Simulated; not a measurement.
# Atoms in CaTiO₃

CaTiO₃, orthorhombic, space group Pnma (No. 62), with a = 5.438 Å, b = 7.592 Å and c = 5.336 Å. The picture shows the structure after relaxing cell and atoms with PBEsol.

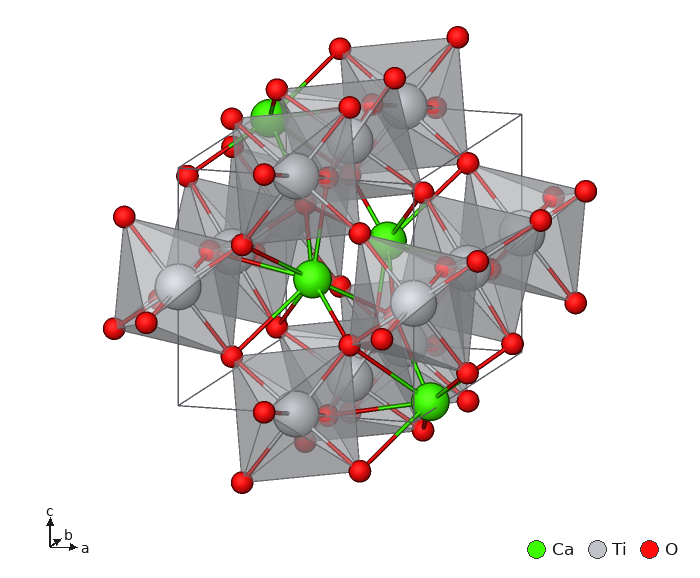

The Ti atoms sit inside the shaded polyhedra. The frame is the conventional cell. Atoms beyond the cell are drawn where they complete the neighbours of those inside.

Around each Ca lie eight O, 2.32–2.66 Å away. Each Ti has six O neighbours, 1.95–1.96 Å away, at the corners of an octahedron. The TiO₆ octahedra share corners with one another. The bonds link all atoms into one three-dimensional net.

With 4 formula units in a cell of 220.3 Å³ the density is 4.10 g/cm³.

Run time: 61 s on 4 threads of Arm Neoverse V2, shared host (cell relaxation, PBEsol, CaTiO3, 20 atoms, k-mesh 5×4×5, cutoff 420 eV).
